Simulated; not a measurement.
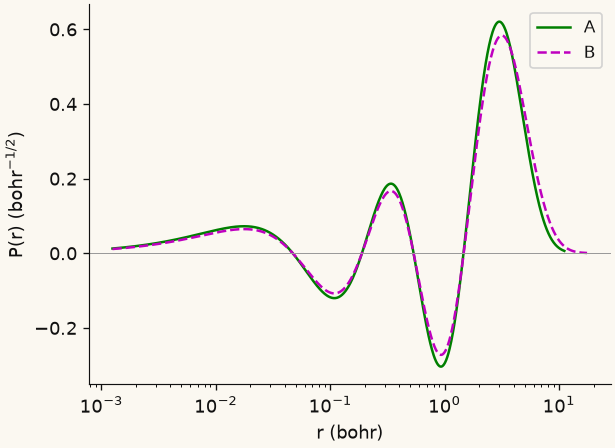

Two charge states of zirconium were computed: Zr in [Kr] 4d2 5s2; Zr⁺ in [Kr] 4d2 5s1. Theory: scalar-relativistic Kohn-Sham, PBE, spin-unpolarised, spherical densities, finite nucleus (computed with the in-house radial solver).

The plot shows P(r) = r R(r) of the 5s orbital in both runs (large components where relativistic).

Question: Which curve belongs to which run?

Answer: A is Zr⁺ in [Kr] 4d2 5s1 (⟨r⟩ = 3.43 bohr, eigenvalue −9.94 eV); B is Zr in [Kr] 4d2 5s2 (⟨r⟩ = 3.73 bohr, eigenvalue −4.44 eV). Fewer electrons screen less, so the orbital shrinks.

Cost: two timed runs behind this needed 0.07 s of wall time each, on one thread (processor not recorded).
